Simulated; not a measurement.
# BaTiO3 (P4mm): in-plane stress against strain, fitted and tested on a withheld row

The database entry behind the starting cell differs from later determinations by our own check (c/a about 0.6 % short), so it need not match the best structure at ambient conditions.

System: BaTiO3 (P4mm), 3 O, 1 Ti and 1 Ba in the cell. From the study “BaTiO3 (P4mm): modes against biaxial strain in the (001) plane, that of a and b”.

Method: DFT LDA, scalar-relativistic, plane waves, PAW; PAW set soft_1. Settings shared by all rows: cutoff 420 eV. Spin-orbit coupling is left out, which can matter for the heavy elements here. The PAW files were made for PBE; the program adapts parts of them to the functional of the run, but their partial waves stay those of PBE, an approximation that was not tested in this session. Only the zone centre was solved, so an instability at another wavevector cannot show here.

Stress is positive in compression; energies are extrapolated to zero smearing, and E0 is that at rest; the axis is the normal of the plane; imaginary frequencies occur in the series; the edges not held and the atoms are relaxed in each cell.

Computed values, one withheld:

| strain (%) | in-plane stress (GPa) |
| --- | --- |
| -4 | 12.77 |
| -3 | 10.32 |
| -2 | 7.02 |
| -1 | ? |
| 0 | 0.00 |
| 1 | -3.32 |
| 2 | -6.42 |
| 3 | -9.32 |
| 4 | -12.04 |

Choose a law, fit it, and give the withheld in-plane stress (strain = -1 %).

**Law.** Hooke's law makes the stress proportional to the strain at first, and higher-order elasticity bends the line, so a cubic is fitted; stress is positive in compression. In symbols, σ = c0 + c1 x + c2 x² + c3 x³, x in %, with in-plane stress in GPa.

**Fit.** Least squares on 8 rows gives c0 = 0.16999, c1 = -3.473, c2 = 0.018643 and c3 = 0.023137.

| strain (%) | computed | fit | computed − fit |
| --- | --- | --- | --- |
| -4 | 12.77 | 12.880 | -0.110 |
| -3 | 10.32 | 10.132 | 0.188 |
| -2 | 7.02 | 7.005 | 0.015 |
| 0 | 0.00 | 0.170 | -0.170 |
| 1 | -3.32 | -3.261 | -0.059 |
| 2 | -6.42 | -6.516 | 0.096 |
| 3 | -9.32 | -9.457 | 0.137 |
| 4 | -12.04 | -11.943 | -0.097 |

The slope at zero strain gives a biaxial modulus of −100 c1 = 347 GPa in the (001) plane, that of a and b.

**Prediction.** At strain = -1 % the law predicts 3.638 GPa. The computed value is 3.50 GPa, 0.138 below the prediction (3.8 % of it). The row lies between fitted rows, so this is an interpolation. The miss is about equal to the rms residual of the fit, 0.121.

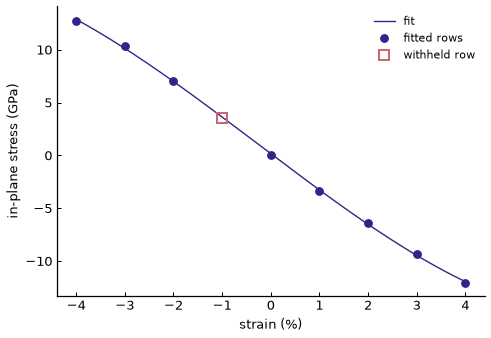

The rows, the fitted law and the withheld row.

Measured cost of this study's runs, whether or not they are used above (LDA, BaTiO3, 5 atoms, cutoff 420 eV), all on 8 threads of Arm Neoverse V2, shared host:

| run | k-mesh | runs | wall time |
| --- | --- | --- | --- |
| cell relaxation | 6×6×6 | 1 | 9.5 s |
| cell relaxation | 8×8×8 | 10 | 5.1 to 25 s each |
| DFPT phonons | 8×8×8 | 9 | 77 to 87 s each |

[Hosts, paths, dates, database ids (printed as entryN), source tags and the programs' standing remarks are cut or masked in the printed files.]
